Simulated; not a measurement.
# CH4ClOSi radical: single points with varied inputs

How do the results and run time of CH4ClOSi radical respond when the settings are drawn wide?

Computed with an electronic-structure code, Gaussian basis. Level: the settings change from run to run.

### 1 The geometry

The geometry comes from an earlier relaxation with PBE0-D4 in a triple-zeta def2 set; it is a stationary point, not always the lowest conformer.

SMILES `[CH2][SiH](O)Cl`, 8 atoms, charge 0, spin multiplicity 2.

Atoms are counted from 1 here; the program's logs count them from 0.

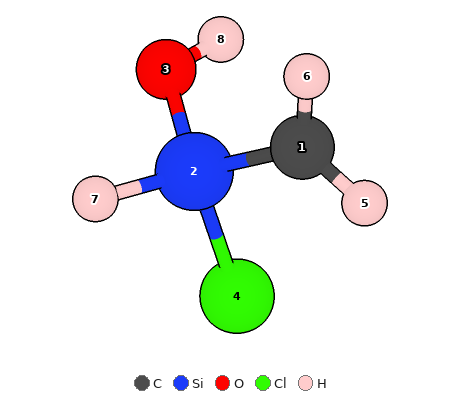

The structure; carbon dark grey, silicon blue, oxygen red, chlorine green, hydrogen pink; atoms are numbered from 1 in the order of the file.

### 2 LC-wPBE/6-31++G**

Set apart from the defaults: atoms shaken by 0.15 Å, the search for lower states set to light.

in.yaml

```yaml
crystal:
  periodic: [false, false, false]
  atoms:
    - {symbol: C, position_ang: [-1.013489, 0.626651, 0.006662]}
    - {symbol: Si, position_ang: [0.467640, -0.058623, -0.274420]}
    - {symbol: O, position_ang: [1.018406, -0.700005, 1.306701]}
    - {symbol: Cl, position_ang: [0.684707, -0.985568, -1.942344]}
    - {symbol: H, position_ang: [-1.992279, 0.782164, -0.977187]}
    - {symbol: H, position_ang: [-1.720909, 1.078706, 0.833239]}
    - {symbol: H, position_ang: [1.652732, 1.103437, -0.327466]}
    - {symbol: H, position_ang: [0.531946, -1.430330, 1.585774]}
basis:
  gaussian: {orbitals: "6-31++G**"}
magnetization: {spin_polarized: true, initial_magnetization: 1}
hamiltonian: {xc: {name: LC-wPBE}}
scf: {lower_state_search: light}
output: {forces: true}
```

On the command line:

```
dft run in.yaml --threads 4 --pin off --events-out ev --progress --plain --max-ram 10444MiB
```

The log of the run, cut to the lines that bear on the results:

```text
Functional definition: LC-wPBE
  name "LC-wPBE"
  cite "Vydrov & Scuseria, J. Chem. Phys. 125, 234109 (2006) doi:10.1063/1.2409292"
  cite "Heyd & Scuseria, J. Chem. Phys. 120, 7274 (2004) doi:10.1063/1.1668634"
  cite "Ernzerhof & Perdew, J. Chem. Phys. 109, 3313 (1998) doi:10.1063/1.476928"
  cite "Perdew, Burke & Ernzerhof, Phys. Rev. Lett. 77, 3865 (1996) doi:10.1103/PhysRevLett.77.3865"
  parent pbe
[...]
1071 factors; their error is unknown
384 factors; integrals over basis functions are off by at most 2.3e-5 eV
[...]
mean field -23539.32167457 eV, -865.0541160152 hartree, gradient 2.7e-5 eV, S^2 0.757633; 0 other end points of the search recorded, 0 dependent functions left out
[...]
reference -23539.32167459 eV, -865.0541160157 hartree; 25, 24 occupied and 83, 84 virtual orbitals, 1071 factors
Total energy: -23539.32167459 eV, -865.0541160157 hartree
Atom 0 at    -1.013489     0.626651     0.006662 Å, force   -11.359940     3.733298    -1.401509 eV/Å
Atom 1 at     0.467640    -0.058623    -0.274420 Å, force     7.722204     1.647426     4.749111 eV/Å
Atom 2 at     1.018406    -0.700005     1.306701 Å, force     0.441122     2.145107    -3.600481 eV/Å
Atom 3 at     0.684707    -0.985568    -1.942344 Å, force     0.052374    -1.989436    -2.375041 eV/Å
Atom 4 at    -1.992279     0.782164    -0.977187 Å, force     3.739400    -0.753552     2.722992 eV/Å
Atom 5 at    -1.720909     1.078706     0.833239 Å, force     2.509870    -1.154294    -1.053160 eV/Å
Atom 6 at     1.652732     1.103437    -0.327466 Å, force    -1.748585    -1.477136    -0.095224 eV/Å
Atom 7 at     0.531946    -1.430330     1.585774 Å, force    -1.356446    -2.151414     1.053312 eV/Å
Dipole moment:    -0.646865    -0.110118    -0.057230 e Å
```

It took 1.4 s on 4 threads of INTEL XEON PLATINUM 8581C at 2.30GHz, shared host; peak memory 0.25 GiB.

Largest force 12.040 eV/Å, dipole 3.16 D, ⟨S²⟩ 0.758.

### 3 rPW86-PBE/aug-pcseg-2

Options: D4 dispersion.

in.yaml

```yaml
crystal:
  periodic: [false, false, false]
  atoms:
    - {symbol: C, position_ang: [-1.095900, 0.675213, -0.093384]}
    - {symbol: Si, position_ang: [0.607679, 0.008459, -0.185770]}
    - {symbol: O, position_ang: [1.019163, -0.851411, 1.143479]}
    - {symbol: Cl, position_ang: [0.705960, -1.158156, -1.881907]}
    - {symbol: H, position_ang: [-1.782984, 0.653818, -0.932590]}
    - {symbol: H, position_ang: [-1.472600, 1.157844, 0.804282]}
    - {symbol: H, position_ang: [1.647903, 1.050508, -0.297529]}
    - {symbol: H, position_ang: [0.462978, -1.593276, 1.387519]}
basis:
  gaussian: {orbitals: aug-pcseg-2}
magnetization: {spin_polarized: true, initial_magnetization: 1}
hamiltonian: {xc: {name: rPW86-PBE}, dispersion: d4}
```

The command is unchanged.

The log of the run:

```text
Functional definition: rPW86-PBE
  name "rPW86-PBE"
  cite "Murray, Lee & Langreth, J. Chem. Theory Comput. 5, 2754 (2009) doi:10.1021/ct900365q"
  cite "Perdew, Burke & Ernzerhof, Phys. Rev. Lett. 77, 3865 (1996) doi:10.1103/PhysRevLett.77.3865"
  parent pbe
  exchange = rpw86_x
  correlation = pbe_c
1298 factors; their error is unknown
mean field evaluation 1: about -23547.8427 eV, gradient 7.5e1 eV
mean field evaluation 2: about -23255.1438 eV, gradient 2.0e2 eV
mean field evaluation 4: about -23574.9394 eV, gradient 2.7e1 eV
mean field evaluation 8: about -23578.1192 eV, gradient 4.4e-1 eV
mean field evaluation 16: about -23578.0808 eV, gradient 4.0e-3 eV
mean field -23578.08081865 eV, -866.4784882883 hartree, gradient 6.3e-5 eV, S^2 0.753284; 0 other end points of the search recorded, 0 dependent functions left out
reference -23578.08098074 eV, -866.4784942448 hartree; 25, 24 occupied and 259, 260 virtual orbitals, 1298 factors
Total energy: -23578.27922256 eV, -866.4857794973 hartree
```

Wall time 7 s (4 threads of INTEL XEON PLATINUM 8581C at 2.30GHz, shared host); peak memory 0.62 GiB.

⟨S²⟩ 0.753.

### 4 r2SCAN0/cc-pVTZ

This run has multiplicity 4, restricted open-shell orbitals, coordinates scaled by 1.05, D4 dispersion.

in.yaml

```yaml
crystal:
  periodic: [false, false, false]
  atoms:
    - {symbol: C, position_ang: [-1.150695, 0.708973, -0.098053]}
    - {symbol: Si, position_ang: [0.638063, 0.008882, -0.195058]}
    - {symbol: O, position_ang: [1.070121, -0.893982, 1.200653]}
    - {symbol: Cl, position_ang: [0.741258, -1.216063, -1.976003]}
    - {symbol: H, position_ang: [-1.872133, 0.686509, -0.979219]}
    - {symbol: H, position_ang: [-1.546230, 1.215736, 0.844496]}
    - {symbol: H, position_ang: [1.730299, 1.103034, -0.312405]}
    - {symbol: H, position_ang: [0.486127, -1.672940, 1.456895]}
basis:
  gaussian: {orbitals: cc-pVTZ}
magnetization: {spin_polarized: false, initial_magnetization: 3}
hamiltonian: {xc: {name: r2SCAN0}, dispersion: d4}
output: {forces: true}
```

Same command.

The log of the run, cut to the lines that bear on the results:

```text
Functional definition: r2SCAN0
  name "r2SCAN0"
  cite "Bursch, Neugebauer, Ehlert & Grimme, J. Chem. Phys. 156, 134105 (2022) doi:10.1063/5.0086040"
  cite "Furness, Kaplan, Ning, Perdew & Sun, J. Phys. Chem. Lett. 11, 8208 (2020) doi:10.1021/acs.jpclett.0c02405"
  cite "Furness, Kaplan, Ning, Perdew & Sun, J. Phys. Chem. Lett. 11, 9248 (2020) doi:10.1021/acs.jpclett.0c03077"
  parent r2scan
[...]
1163 factors; their error is unknown
[...]
mean field -23541.38681844 eV, -865.1300086527 hartree, gradient 1.4e-5 eV, S^2 3.750000; 8 other end points of the search recorded, 0 dependent functions left out
[...]
reference -23541.38682891 eV, -865.1300090372 hartree; 26, 23 occupied and 158, 161 virtual orbitals, 1163 factors
Total energy: -23541.43462707 eV, -865.1317655875 hartree
Atom 0 at    -1.150695     0.708973    -0.098053 Å, force    -1.337419     1.027096     0.739600 eV/Å
Atom 1 at     0.638063     0.008882    -0.195058 Å, force    -0.080297     1.208001     3.182578 eV/Å
Atom 2 at     1.070121    -0.893982     1.200653 Å, force    -1.803380    -0.766269    -0.277735 eV/Å
Atom 3 at     0.741258    -1.216063    -1.976003 Å, force     0.250510    -3.067688    -3.739987 eV/Å
Atom 4 at    -1.872133     0.686509    -0.979219 Å, force     1.376896    -0.107600     1.287310 eV/Å
Atom 5 at    -1.546230     1.215736     0.844496 Å, force     0.368569    -0.603303    -1.179901 eV/Å
Atom 6 at     1.730299     1.103034    -0.312405 Å, force    -0.167520     0.390069     0.813437 eV/Å
Atom 7 at     0.486127    -1.672940     1.456895 Å, force     1.392641     1.919694    -0.825302 eV/Å
Dipole moment:    -0.407396    -0.093745     0.021383 e Å
```

Run time: 20 s. Hardware: 4 threads of INTEL XEON PLATINUM 8581C at 2.30GHz, shared host; peak memory 0.83 GiB.

Largest force 4.844 eV/Å, dipole 2.01 D.

### 5 PBEsol/ANO-RCC-VTZP

Set apart from the defaults: D3(BJ) with three-body dispersion.

in.yaml

```yaml
crystal:
  periodic: [false, false, false]
  atoms:
    - {symbol: C, position_ang: [-1.095900, 0.675213, -0.093384]}
    - {symbol: Si, position_ang: [0.607679, 0.008459, -0.185770]}
    - {symbol: O, position_ang: [1.019163, -0.851411, 1.143479]}
    - {symbol: Cl, position_ang: [0.705960, -1.158156, -1.881907]}
    - {symbol: H, position_ang: [-1.782984, 0.653818, -0.932590]}
    - {symbol: H, position_ang: [-1.472600, 1.157844, 0.804282]}
    - {symbol: H, position_ang: [1.647903, 1.050508, -0.297529]}
    - {symbol: H, position_ang: [0.462978, -1.593276, 1.387519]}
basis:
  gaussian: {orbitals: ANO-RCC-VTZP}
magnetization: {spin_polarized: true, initial_magnetization: 1}
hamiltonian: {xc: {name: PBEsol}, dispersion: d3bjatm}
output: {forces: true}
```

Same command.

The log of the run, cut to the lines that bear on the results:

```text
Functional definition: PBEsol
  name "PBEsol"
  cite "Perdew et al., Phys. Rev. Lett. 100, 136406 (2008) doi:10.1103/PhysRevLett.100.136406"
  cite "Perdew, Burke & Ernzerhof, Phys. Rev. Lett. 77, 3865 (1996) doi:10.1103/PhysRevLett.77.3865"
  parent pbesol
[...]
1329 factors; their error is unknown
[...]
mean field -23552.19468462 eV, -865.5271904089 hartree, gradient 1.9e-5 eV, S^2 0.753075; 0 other end points of the search recorded, 0 dependent functions left out
[...]
reference -23552.19474933 eV, -865.5271927869 hartree; 25, 24 occupied and 159, 160 virtual orbitals, 1329 factors
Total energy: -23552.26491186 eV, -865.5297712125 hartree
Relativity: scalar
Atom 0 at    -1.095900     0.675213    -0.093384 Å, force     0.254976    -0.104388    -0.015559 eV/Å
Atom 1 at     0.607679     0.008459    -0.185770 Å, force    -0.294971     0.177563    -0.253983 eV/Å
Atom 2 at     1.019163    -0.851411     1.143479 Å, force     0.495360     0.183433     0.279518 eV/Å
Atom 3 at     0.705960    -1.158156    -1.881907 Å, force     0.011971    -0.103799    -0.166908 eV/Å
Atom 4 at    -1.782984     0.653818    -0.932590 Å, force    -0.204208    -0.015911    -0.257945 eV/Å
Atom 5 at    -1.472600     1.157844     0.804282 Å, force    -0.103240     0.140266     0.272056 eV/Å
Atom 6 at     1.647903     1.050508    -0.297529 Å, force     0.180596     0.155061     0.000826 eV/Å
Atom 7 at     0.462978    -1.593276     1.387519 Å, force    -0.340483    -0.432225     0.141994 eV/Å
Dipole moment:    -0.365632     0.059922     0.222801 e Å
```

Run time: 3 s. Hardware: 4 threads of INTEL XEON PLATINUM 8581C at 2.30GHz, shared host; peak memory 0.37 GiB.

Largest force 0.598 eV/Å, dipole 2.08 D, ⟨S²⟩ 0.753.

### 6 RPA/cc-pVTZ

This run has charge +1, multiplicity 1, correlated electrons set to outside_noble_gas.

in.yaml, as its differences from that of step 5:

```diff
@@ -12,5 +12,5 @@
 basis:
-  gaussian: {orbitals: ANO-RCC-VTZP}
-magnetization: {spin_polarized: true, initial_magnetization: 1}
-hamiltonian: {xc: {name: PBEsol}, dispersion: d3bjatm}
-output: {forces: true}
+  gaussian: {orbitals: cc-pVTZ}
+total_charge: 1
+hamiltonian: {xc: {name: HSE06}}
+correlation: {method: rpa, electrons: outside_noble_gas}
```

Same command.

The log of the run, cut to the lines that bear on the results:

```text
Functional definition: HSE06
  name "HSE06"
  cite "Heyd, Scuseria & Ernzerhof, J. Chem. Phys. 118, 8207 (2003) doi:10.1063/1.1564060"
  cite "Krukau, Vydrov, Izmaylov & Scuseria, J. Chem. Phys. 125, 224106 (2006) doi:10.1063/1.2404663"
  cite "Heyd & Scuseria, J. Chem. Phys. 120, 7274 (2004) doi:10.1063/1.1668634"
  cite "Ernzerhof & Perdew, J. Chem. Phys. 109, 3313 (1998) doi:10.1063/1.476928"
  cite "Perdew, Burke & Ernzerhof, Phys. Rev. Lett. 77, 3865 (1996) doi:10.1103/PhysRevLett.77.3865"
  parent pbe
[...]
  # The whole range is PBE's own exchange, as in plane waves. The composition of these papers is wPBEh.
[...]
1067 factors; integrals over basis functions are off by at most 1.0e-3 eV
94 factors; integrals over basis functions are off by at most 3.6e-7 eV
[...]
mean field -23531.50384569 eV, -864.7668161031 hartree, gradient 5.3e-6 eV, S^2 0.000000; 4 other end points of the search recorded, 0 dependent functions left out
12 core orbitals not correlated: weight in the atoms' cores, before any rotation towards them, 1.000 or more for the frozen orbitals, at most 0.000 for the correlated occupied ones
reference -23490.71170080 eV, -863.2677324279 hartree; 12, 12 occupied and 160, 160 virtual orbitals, 1067 factors
Total energy: -23519.42273472 eV, -864.3228434636 hartree
```

Wall time 4.3 s (4 threads of INTEL XEON PLATINUM 8581C at 2.30GHz, shared host); peak memory 0.46 GiB.

(Part 1 of 2 ends here.)

Hardware used for the timed runs behind this: 4 threads of Intel Xeon Platinum 8581C. The machines were shared with other jobs. The program was a development build.
